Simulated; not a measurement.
# Neighbours in NiO, shell by shell

NiO in the trigonal space group R3̄m; a = 2.971 Å and c = 7.229 Å. Cell and atoms were relaxed with PBE.

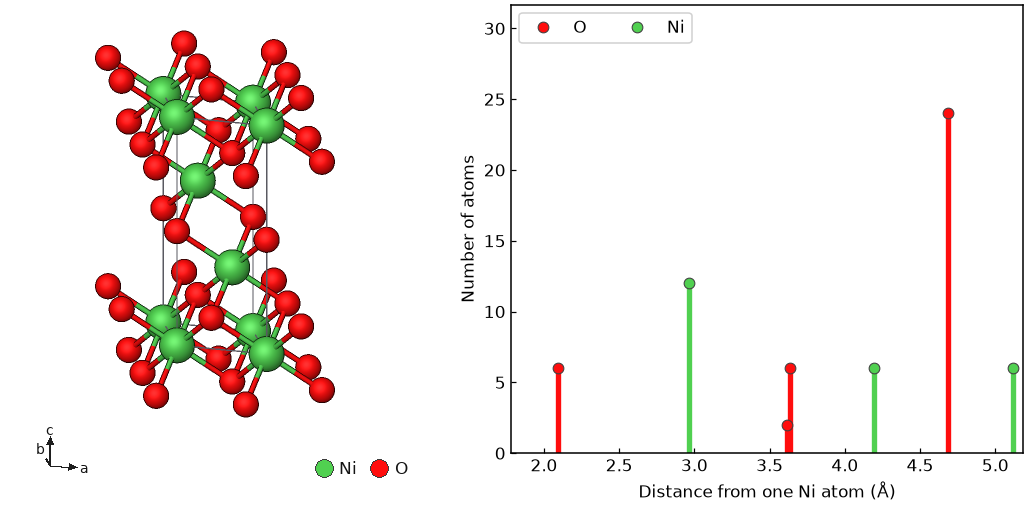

Counting outward from one Ni, the atoms come in shells: 6 O at 2.10 Å, 12 Ni at 2.96 Å, 2 O at 3.61 Å and 6 O at 3.64 Å. A pair distribution function has its peaks at these distances, each broadened by the atoms' motion. The nearest other Ni atoms lie 2.96 Å away, 1.41 times as far as the first shell.

| distance (Å) | element | atoms |
| --- | --- | --- |
| 2.096 | O | 6 |
| 2.964 | Ni | 12 |
| 3.615 | O | 2 |
| 3.636 | O | 6 |
| 4.192 | Ni | 6 |
| 4.687 | O | 24 |
| 5.116 | Ni | 6 |

Measured cost: 14 s on 4 threads of Arm Neoverse V2, shared host (cell relaxation, PBE, spin-polarised, NiO, 4 atoms, k-mesh 9×9×9, cutoff 420 eV).
